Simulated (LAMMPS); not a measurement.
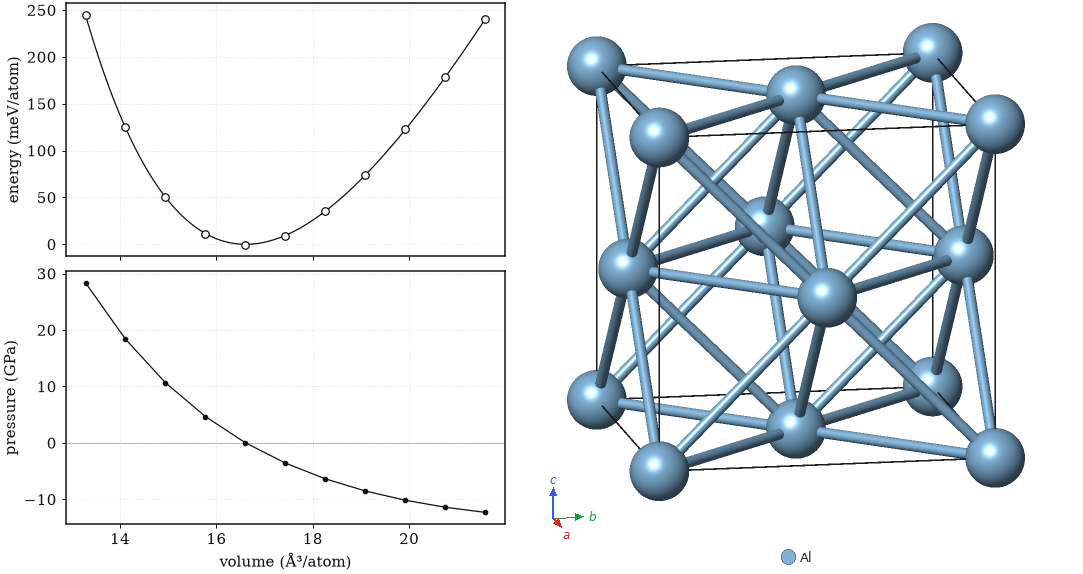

Method: interatomic potential or force field; energies at scaled volumes of the given cell, shape and fractions fixed unless a setting frees them, counted from the fit's minimum, third-order Birch-Murnaghan fit (LAMMPS 22 Jul 2025 update 4).

```
   setting         value
    method          MEAM
potentials  library.meam
```

Cell as given: a = 2.864 Å, b = 2.864 Å, c = 2.864 Å, α = 60.00°, β = 60.00°, γ = 60.00°; 1 atom.

**Figure.** Energy and pressure against volume for Al, space group Fm-3m (No. 225). The conventional cell is drawn beside the plot.

A third-order Birch–Murnaghan fit gives V0 = 16.61 Å³/atom, B0 = 80.9 GPa and B′ = 4.1. The energy is 245 meV/atom at volume 13.28 Å³/atom and 240 meV/atom at 21.58 Å³/atom; the lowest computed point is at volume 16.60 Å³/atom (0 meV/atom). The pressure falls from 28.37 GPa at volume 13.28 Å³/atom to −12.31 GPa at 21.58 Å³/atom, and changes sign near 16.61 Å³/atom.

Run time: the LAMMPS run behind this took 0.14 s (wall time) on one thread of Intel Xeon Platinum 8259CL (Skylake/Cascade Lake). Command: `lmp -in in.lammps -log none -nocite`. The host was shared with other jobs.
